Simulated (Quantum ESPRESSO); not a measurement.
**Workfunction calculation of C**

C (slab, 8 atoms in the cell), computed with Kohn-Sham DFT of a periodic cell, PBE, PseudoDojo 0.4.1 SR PBE standard, no spin polarisation (Quantum ESPRESSO 7.5).

The structure derives from a Materials Project entry.

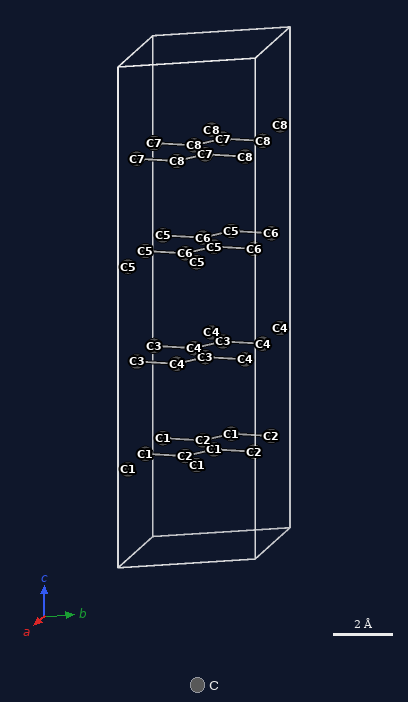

*The structure as given in the input (ball-and-stick view of the 2 × 2 repeat of the cell, with the vacuum cut short, seen slightly off an axis; atoms are numbered from 1 in the order of the input). An atom can appear more than once, as a periodic image.*

Near neighbours in the periodic cell (some may lie outside the picture): C has 3 C at 1.42 Å.

The input
```
&CONTROL
  calculation = 'scf'
  prefix = 'pwscf'
  outdir = './tmp'
  pseudo_dir = './pseudo'
  tprnfor = .true.
  disk_io = 'low'
/
&SYSTEM
  ibrav = 0
  celldm(1) = 8
  nat = 8
  ntyp = 1
  ecutwfc = 82
  nbnd = 24
  occupations = 'smearing'
  smearing = 'fd'
  degauss = 0.00367493
/
&ELECTRONS
  conv_thr = 8d-09
  electron_maxstep = 150
  mixing_beta = 0.3
  mixing_mode = 'local-TF'
/
ATOMIC_SPECIES
C     12.0110 C.upf
CELL_PARAMETERS alat
  0.5801685828007   0.0000000000000   0.0000000000000
 -0.2900842914003   0.5024455362435   0.0000000000000
  0.0000000000000   0.0000000000000   6.0742619439034
ATOMIC_POSITIONS crystal
C      0.0833794600    0.1667589200    0.2916598359
C      0.4166205400    0.8332410800    0.2916598359
C      0.5833794600    0.1667589200    0.4293862844
C      0.9166205400    0.8332410800    0.4293862844
C      0.0833794600    0.1667589200    0.5706137156
C      0.4166205400    0.8332410800    0.5706137156
C      0.5833794600    0.1667589200    0.7083401641
C      0.9166205400    0.8332410800    0.7083401641
K_POINTS automatic
2 2 1 0 0 0
```

File pp_density.in
```
&INPUTPP
  prefix = 'pwscf'
  outdir = './tmp'
  filplot = 'density.dat'
  plot_num = 0
/
&PLOT
  nfile = 1
  filepp(1) = 'density.dat'
  iflag = 3
  output_format = 6
  fileout = 'density.cube'
/
```

File pp_potential.in
```
&INPUTPP
  prefix = 'pwscf'
  outdir = './tmp'
  filplot = 'potential.dat'
  plot_num = 11
/
&PLOT
  nfile = 1
  filepp(1) = 'potential.dat'
  iflag = 3
  output_format = 6
  fileout = 'potential.cube'
/
```

File pp_elf.in
```
&INPUTPP
  prefix = 'pwscf'
  outdir = './tmp'
  filplot = 'elf.dat'
  plot_num = 8
/
&PLOT
  nfile = 1
  filepp(1) = 'elf.dat'
  iflag = 3
  output_format = 6
  fileout = 'elf.cube'
/
```

Machine: 2 threads of Arm Neoverse V1, 24 GiB of memory available, shared host.

Launch command:
```bash
OMP_NUM_THREADS=1 mpirun -n 2 pw.x -in pw.in > pw.out
OMP_NUM_THREADS=1 mpirun -n 1 pp.x -in pp_density.in > pp_density.out
OMP_NUM_THREADS=1 mpirun -n 1 pp.x -in pp_potential.in > pp_potential.out
OMP_NUM_THREADS=1 mpirun -n 1 pp.x -in pp_elf.in > pp_elf.out
```

Log
```
This program is part of the open-source Quantum ESPRESSO suite
     for quantum simulation of materials; please cite
         "P. Giannozzi et al., J. Phys.:Condens. Matter 21 395502 (2009);
         "P. Giannozzi et al., J. Phys.:Condens. Matter 29 465901 (2017);
         "P. Giannozzi et al., J. Chem. Phys. 152 154105 (2020);
          URL
     in publications or presentations arising from this work. More details at

     Message from routine setup:
     using ibrav=0 with symmetry is DISCOURAGED, use correct ibrav instead

     Subspace diagonalization in iterative solution of the eigenvalue problem:
     a serial algorithm will be used

     --------------------
     sticks:   dense  smooth     PW     G-vecs:    dense   smooth      PW
     Min         249     249     75                45591    45591    7341
     Max         250     250     76                45596    45596    7350
     Sum         499     499    151                91187    91187   14691

     Using Slab Decomposition

     bravais-lattice index     =            0
     lattice parameter (alat)  =       8.0000  a.u.
     unit-cell volume          =     906.5811 (a.u.)^3
     number of atoms/cell      =            8
     number of atomic types    =            1
     number of electrons       =        32.00
     number of Kohn-Sham states=           24
     kinetic-energy cutoff     =      82.0000  Ry
     charge density cutoff     =     328.0000  Ry
     scf convergence threshold =      8.0E-09
     mixing beta               =       0.3000
     number of iterations used =            8  local-TF  mixing
     Exchange-correlation= PBE
                           (   1   4   3   4   0   0   0)

     celldm(1)=   8.000000  celldm(2)=   0.000000  celldm(3)=   0.000000
     celldm(4)=   0.000000  celldm(5)=   0.000000  celldm(6)=   0.000000

     crystal axes: (cart. coord. in units of alat)
               a(1) = (   0.580169   0.000000   0.000000 )
               a(2) = (  -0.290084   0.502446   0.000000 )
               a(3) = (   0.000000   0.000000   6.074262 )

     reciprocal axes: (cart. coord. in units 2 pi/alat)
               b(1) = (  1.723637  0.995133 -0.000000 )
               b(2) = (  0.000000  1.990265  0.000000 )
               b(3) = (  0.000000 -0.000000  0.164629 )

     PseudoPot. # 1 for C  read from file:
     C.upf
     Pseudo is Norm-conserving + core correction, Zval =  4.0
     Generated using ONCVPSP code by D. R. Hamann
     Using radial grid of 1248 points,  4 beta functions with:
                l(1) =   0
                l(2) =   0
                l(3) =   1
                l(4) =   1

     atomic species   valence    mass     pseudopotential
     C                 4.00    12.01100     C ( 1.00)

      8 Sym. Ops., with inversion, found ( 4 have fractional translation)

   Cartesian axes

     site n.     atom                  positions (alat units)
         1        C      tau(   1) = (   0.0000000   0.0837873   1.7716182  )
         2        C      tau(   2) = (   0.0000000   0.4186583   1.7716182  )
         3        C      tau(   3) = (   0.2900843   0.0837873   2.6082048  )
         4        C      tau(   4) = (   0.2900843   0.4186583   2.6082048  )
         5        C      tau(   5) = (   0.0000000   0.0837873   3.4660572  )
         6        C      tau(   6) = (   0.0000000   0.4186583   3.4660572  )
         7        C      tau(   7) = (   0.2900843   0.0837873   4.3026437  )
         8        C      tau(   8) = (   0.2900843   0.4186583   4.3026437  )

     number of k points=     3  Fermi-Dirac smearing, width (Ry)=  0.0037
                       cart. coord. in units 2pi/alat
        k(    1) = (   0.0000000   0.0000000   0.0000000), wk =   0.5000000
        k(    2) = (   0.0000000  -0.9951327   0.0000000), wk =   0.5000000
        k(    3) = (  -0.8618185  -0.4975664   0.0000000), wk =   1.0000000

     Dense  grid:    91187 G-vectors     FFT dimensions: (  30,  27, 288)

     Initial potential from superposition of free atoms

     starting charge      31.9996, renormalised to      32.0000

     negative rho (up, down):  1.974E-05 0.000E+00
     Starting wfcs are   32 randomized atomic wfcs

     Self-consistent Calculation

     iteration #  1     ecut=    82.00 Ry     beta= 0.30
     Davidson diagonalization with overlap
     ethr =  1.00E-02,  avg # of iterations =  3.0

     total energy              =     -96.02970112 Ry
     estimated scf accuracy    <       0.89905773 Ry

     iteration #  2     ecut=    82.00 Ry     beta= 0.30
     Davidson diagonalization with overlap
     ethr =  2.81E-03,  avg # of iterations =  1.0

     total energy              =     -95.66235062 Ry
     estimated scf accuracy    <       0.61841084 Ry

     iteration #  3     ecut=    82.00 Ry     beta= 0.30
     Davidson diagonalization with overlap
     c_bands:  2 eigenvalues not converged
     ethr =  1.93E-03,  avg # of iterations =  8.0

     total energy              =     -95.76980726 Ry
     estimated scf accuracy    <       0.04408270 Ry

     iteration #  4     ecut=    82.00 Ry     beta= 0.30
     Davidson diagonalization with overlap
     ethr =  1.38E-04,  avg # of iterations =  4.3

     total energy              =     -95.76059417 Ry
     estimated scf accuracy    <       0.04782720 Ry

     iteration #  5     ecut=    82.00 Ry     beta= 0.30
     Davidson diagonalization with overlap
     ethr =  1.38E-04,  avg # of iterations =  2.3

     total energy              =     -95.76394834 Ry
     estimated scf accuracy    <       0.00739203 Ry

     iteration #  6     ecut=    82.00 Ry     beta= 0.30
     Davidson diagonalization with overlap
     ethr =  2.31E-05,  avg # of iterations =  4.3

     negative rho (up, down):  6.039E-03 0.000E+00

     total energy              =     -95.76129164 Ry
     estimated scf accuracy    <       0.00555603 Ry

     iteration #  7     ecut=    82.00 Ry     beta= 0.30
     Davidson diagonalization with overlap
     ethr =  1.74E-05,  avg # of iterations =  3.3

     negative rho (up, down):  7.028E-03 0.000E+00

     total energy              =     -95.76153987 Ry
     estimated scf accuracy    <       0.00255039 Ry

     iteration #  8     ecut=    82.00 Ry     beta= 0.30
     Davidson diagonalization with overlap
     ethr =  7.97E-06,  avg # of iterations =  3.0

     negative rho (up, down):  8.959E-03 0.000E+00

     total energy              =     -95.76162061 Ry
     estimated scf accuracy    <       0.00104726 Ry

     iteration #  9     ecut=    82.00 Ry     beta= 0.30
     Davidson diagonalization with overlap
     ethr =  3.27E-06,  avg # of iterations =  4.3

     negative rho (up, down):  1.657E-03 0.000E+00

     total energy              =     -95.76155762 Ry
     estimated scf accuracy    <       0.00097407 Ry

     iteration # 10     ecut=    82.00 Ry     beta= 0.30
     Davidson diagonalization with overlap
     ethr =  3.04E-06,  avg # of iterations =  1.7

     negative rho (up, down):  2.288E-03 0.000E+00

     total energy              =     -95.76145658 Ry
     estimated scf accuracy    <       0.00056847 Ry

     iteration # 11     ecut=    82.00 Ry     beta= 0.30
     Davidson diagonalization with overlap
     ethr =  1.78E-06,  avg # of iterations =  2.3

     negative rho (up, down):  3.419E-03 0.000E+00

     total energy              =     -95.76144548 Ry
     estimated scf accuracy    <       0.00037538 Ry

     iteration # 12     ecut=    82.00 Ry     beta= 0.30
     Davidson diagonalization with overlap
     ethr =  1.17E-06,  avg # of iterations =  2.7

     negative rho (up, down):  3.554E-03 0.000E+00

     total energy              =     -95.76146397 Ry
     estimated scf accuracy    <       0.00023318 Ry

     iteration # 13     ecut=    82.00 Ry     beta= 0.30
     Davidson diagonalization with overlap
     ethr =  7.29E-07,  avg # of iterations =  1.0

     negative rho (up, down):  6.310E-04 0.000E+00

     total energy              =     -95.76140453 Ry
     estimated scf accuracy    <       0.00021341 Ry

     iteration # 14     ecut=    82.00 Ry     beta= 0.30
     Davidson diagonalization with overlap
     ethr =  6.67E-07,  avg # of iterations =  3.0

     negative rho (up, down):  1.061E-03 0.000E+00

     total energy              =     -95.76143182 Ry
     estimated scf accuracy    <       0.00002028 Ry

     iteration # 15     ecut=    82.00 Ry     beta= 0.30
     Davidson diagonalization with overlap
     ethr =  6.34E-08,  avg # of iterations =  2.3

     negative rho (up, down):  2.880E-04 0.000E+00

     total energy              =     -95.76141935 Ry
     estimated scf accuracy    <       0.00000673 Ry

     iteration # 16     ecut=    82.00 Ry     beta= 0.30
     Davidson diagonalization with overlap
     ethr =  2.10E-08,  avg # of iterations =  2.7

     negative rho (up, down):  1.914E-04 0.000E+00

     total energy              =     -95.76141846 Ry
     estimated scf accuracy    <       0.00000123 Ry

     iteration # 17     ecut=    82.00 Ry     beta= 0.30
     Davidson diagonalization with overlap
     ethr =  3.83E-09,  avg # of iterations =  2.0

     negative rho (up, down):  7.194E-05 0.000E+00

     total energy              =     -95.76141860 Ry
     estimated scf accuracy    <       0.00000006 Ry

     iteration # 18     ecut=    82.00 Ry     beta= 0.30
     Davidson diagonalization with overlap
     ethr =  1.79E-10,  avg # of iterations =  3.3

     negative rho (up, down):  1.724E-05 0.000E+00

     total energy              =     -95.76141831 Ry
     estimated scf accuracy    <       0.00000002 Ry

     iteration # 19     ecut=    82.00 Ry     beta= 0.30
     Davidson diagonalization with overlap
     ethr =  6.58E-11,  avg # of iterations =  2.7

     End of self-consistent calculation

          k = 0.0000 0.0000 0.0000 ( 11433 PWs)   bands (ev):

   -17.6635 -17.6237 -17.5564 -17.5149  -6.2991  -5.9982  -5.5084  -5.1467
    -0.9148  -0.9129  -0.9102  -0.9094  -0.9031  -0.8993  -0.8920  -0.8878
     5.0800   5.2273   5.9921   6.6278   7.2114   8.5083   8.9726  10.3759

          k = 0.0000-0.9951 0.0000 ( 11366 PWs)   bands (ev):

   -12.3149 -12.2865 -12.2369 -12.2065 -11.3262 -11.3030 -11.2648 -11.2426
    -4.3755  -4.3693  -4.3580  -4.3515  -0.7971  -0.5796  -0.2259   0.0183
     3.2134   3.4654   3.8635   4.1581   9.4970   9.5516   9.6435   9.7015

          k =-0.8618-0.4976 0.0000 ( 11366 PWs)   bands (ev):

   -12.2700 -12.2700 -12.2679 -12.2679 -11.2733 -11.2733 -11.2705 -11.2705
    -4.3698  -4.3698  -4.3693  -4.3693  -0.4423  -0.4423  -0.4152  -0.4152
     3.6775   3.6775   3.7454   3.7454   9.5918   9.5918   9.5931   9.5931

     the Fermi energy is     1.8011 ev

!    total energy              =     -95.76141826 Ry
     estimated scf accuracy    <          2.8E-09 Ry
     smearing contrib. (-TS)   =      -0.00000000 Ry
     internal energy E=F+TS    =     -95.76141826 Ry

     The total energy is F=E-TS. E is the sum of the following terms:
     one-electron contribution =   -1205.79425105 Ry
     hartree contribution      =     613.76263024 Ry
     xc contribution           =     -34.62008616 Ry
     ewald contribution        =     530.89028872 Ry

     convergence has been achieved in  19 iterations

     Forces acting on atoms (cartesian axes, Ry/au):

     atom    1 type  1   force =    -0.00000000   -0.00329486    0.00055320
     atom    2 type  1   force =     0.00000000    0.00329486    0.00055320
     atom    3 type  1   force =     0.00000000   -0.00482660   -0.00011601
     atom    4 type  1   force =     0.00000000    0.00482660   -0.00011601
     atom    5 type  1   force =     0.00000000   -0.00482660    0.00011601
     atom    6 type  1   force =     0.00000000    0.00482660    0.00011601
     atom    7 type  1   force =     0.00000000   -0.00329486   -0.00055320
     atom    8 type  1   force =    -0.00000000    0.00329486   -0.00055320

     Total force =     0.011743     Total SCF correction =     0.000070

=------------------------------------------------------------------------------=
   JOB DONE.
=------------------------------------------------------------------------------=
```

File pp_density.out
```
This program is part of the open-source Quantum ESPRESSO suite
     for quantum simulation of materials; please cite
         "P. Giannozzi et al., J. Phys.:Condens. Matter 21 395502 (2009);
         "P. Giannozzi et al., J. Phys.:Condens. Matter 29 465901 (2017);
         "P. Giannozzi et al., J. Chem. Phys. 152 154105 (2020);
          URL
     in publications or presentations arising from this work. More details at

     ./tmp/pwscf.save/

     IMPORTANT: XC functional enforced from input :
     Exchange-correlation= PBE
                           (   1   4   3   4   0   0   0)
     Any further DFT definition will be discarded
     Please, verify this is what you really want

     G-vector sticks info
     --------------------
     sticks:   dense  smooth     PW     G-vecs:    dense   smooth      PW
     Sum         499     499    151                91187    91187   14691

     Using Slab Decomposition

     Calling punch_plot, plot_num =   0
     Writing data to file  density.dat
     Reading data from file  density.dat

     Writing data to be plotted to file density.cube
     Plot Type: 3D                     Output format: Gaussian cube

=------------------------------------------------------------------------------=
   JOB DONE.
=------------------------------------------------------------------------------=
```

File pp_elf.out
```
This program is part of the open-source Quantum ESPRESSO suite
     for quantum simulation of materials; please cite
         "P. Giannozzi et al., J. Phys.:Condens. Matter 21 395502 (2009);
         "P. Giannozzi et al., J. Phys.:Condens. Matter 29 465901 (2017);
         "P. Giannozzi et al., J. Chem. Phys. 152 154105 (2020);
          URL
     in publications or presentations arising from this work. More details at

     ./tmp/pwscf.save/

     IMPORTANT: XC functional enforced from input :
     Exchange-correlation= PBE
                           (   1   4   3   4   0   0   0)
     Any further DFT definition will be discarded
     Please, verify this is what you really want

     G-vector sticks info
     --------------------
     sticks:   dense  smooth     PW     G-vecs:    dense   smooth      PW
     Sum         499     499    151                91187    91187   14691

     Using Slab Decomposition

     Calling punch_plot, plot_num =   8
     Message from routine do_elf_kin:
     elf/kin + US not fully implemented
     Writing data to file  elf.dat
     Reading data from file  elf.dat

     Writing data to be plotted to file elf.cube
     Plot Type: 3D                     Output format: Gaussian cube

=------------------------------------------------------------------------------=
   JOB DONE.
=------------------------------------------------------------------------------=
```

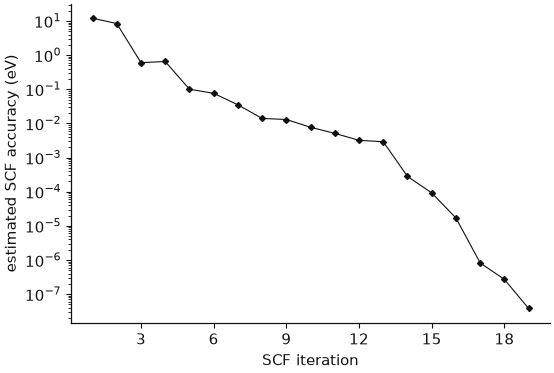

*Convergence of the self-consistent field: estimated SCF accuracy against the iteration.*

The field takes 19 iterations in all.

Results in brief

```json
{"quantity": "outcome", "value": "converged"}
{"quantity": "electrons treated", "value": "32"}
{"quantity": "free energy", "value": "−1302.9005 eV"}
{"quantity": "Fermi energy", "value": "1.801 eV"}
{"quantity": "gap on the k-point mesh", "value": "3.20 eV"}
{"quantity": "largest force (length of the vector)", "value": "0.124 eV/Å"}
{"quantity": "wall time", "value": "25 s (CPU time 46 s)"}
{"quantity": "peak memory", "value": "0.2 GiB"}
```

Remarks

The settings depart from the standard set-up of this series, which can bear on the numbers. Notes on the run: negative rho. Points of doubt noted for this run: coarse mesh. So coarse a mesh can miss the band edges, so the true gap of this method can be much smaller, or zero.
